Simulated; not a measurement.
# Charge states of V_F in CaF₂

An F vacancy (V_F) in CaF₂ (Fm3̄m), in a supercell of 81 atoms. The energies are PBEsol results of an electronic-structure code. Zero on the horizontal axis is the valence edge.

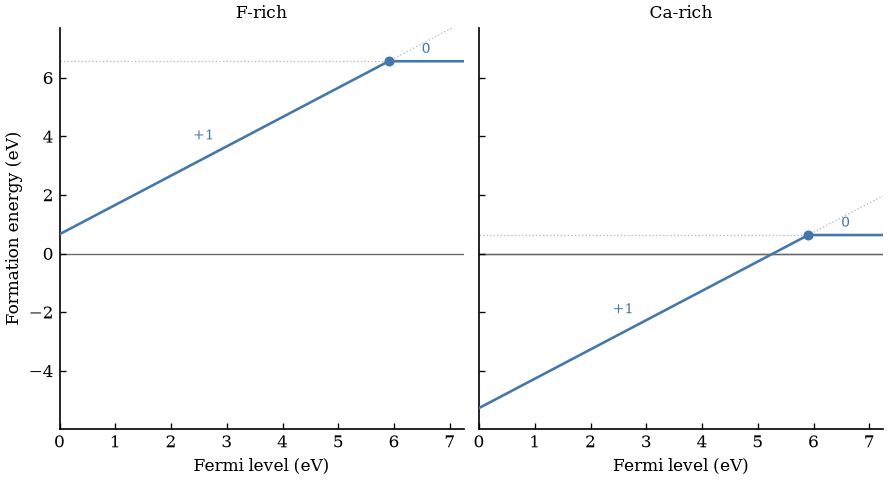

As the Fermi level rises through the gap, the lowest state goes +1 → 0. The transition level is ε(+1/0) = 5.91 eV above the valence edge. Going from F-rich to Ca-rich conditions lowers all formation energies by 5.93 eV and leaves the transition levels where they are. Dotted lines continue the other charge states. Under Ca-rich conditions the energy falls below zero for some positions of the Fermi level, where the crystal would take up the defect by itself. Compounds other than the host aren't considered in these limits. Charge states from +1 to 0 were run. The corrections for finite cell size reach 0.17 eV. The gap of 7.25 eV is that of PBEsol, which is as a rule too small; with a hybrid functional levels can move by an eV or more too.

Unless a measurement is named, the values are calculated.

Wall times in the study that this comes from, which may hold more runs than are used here, on shared hosts:

| run | level | formula | atoms | charge | k-mesh | cutoff | hardware | runs | wall time |
| --- | --- | --- | --- | --- | --- | --- | --- | --- | --- |
| cell relaxation | PBEsol | CaF2 | 3 | 0 | 9×9×9 | 420 eV | 32 threads of Arm Neoverse V2 | 1 | 1.8 s |
| DFPT phonons | PBEsol | CaF2 | 3 | 0 | 8×8×8 | 420 eV | 32 threads of Arm Neoverse V2 | 1 | 3.2 s |
| relaxation of atoms | PBEsol | CaF2 | 81 | 0 | 1×1×1 | 420 eV | 1 × NVIDIA GB200 (shared by up to 2 runs) with 32 threads of Arm Neoverse V2 | 2 | 1.5 to 3.2 s each |
| SCF | PBEsol | CaF2 | 3 | 0 | 9×9×9 | 420 eV | 32 threads of Arm Neoverse V2 | 1 | 0.28 s |
| SCF | PBEsol | CaF2 | 81 | 0 | 1×1×1 | 420 eV | 1 × NVIDIA GB200 (shared by up to 2 runs) with 32 threads of Arm Neoverse V2 | 2 | 1.4 to 1.7 s each |
| relaxation of atoms | PBEsol, spin-polarised | Ca27F53 | 80 | 0 | 1×1×1 | 420 eV | 1 × NVIDIA GB200 (shared by up to 2 runs) with 32 threads of Arm Neoverse V2 | 1 | 5.1 s |
| relaxation of atoms | PBEsol | Ca27F53 | 80 | +1 | 1×1×1 | 420 eV | 1 × NVIDIA GB200 (shared by up to 2 runs) with 32 threads of Arm Neoverse V2 | 1 | 4.4 s |
| relaxation of atoms | PBEsol | CaF2 | 3 in the unit cell | 0 | 1×1×1 | 420 eV | 32 threads of Arm Neoverse V2 | 1 | 6.9 s |
| SCF and fields at the nuclei, from a saved state | PBEsol, spin-polarised | Ca27F53 | 80 | 0 | 1×1×1 | 420 eV | 1 × NVIDIA GB200 (shared by up to 2 runs) with 32 threads of Arm Neoverse V2 | 1 | 3.5 s |
| SCF, from a saved state | PBEsol | Ca27F53 | 80 | +1 | 1×1×1 | 420 eV | 1 × NVIDIA GB200 (shared by up to 2 runs) with 32 threads of Arm Neoverse V2 | 1 | 1.8 s |
| SCF and bands | PBEsol | CaF2 | 3 | 0 | 9×9×9 | 420 eV | 32 threads of Arm Neoverse V2 | 1 | 0.54 s |
| place-levels (post-processing) | PBEsol | Ca27F53 | 80 | 0 | – | – | 32 threads of Arm Neoverse V2 | 1 | 0.19 s |

Each time is that of one step. Some steps read the files of earlier runs, which need not all be listed here.
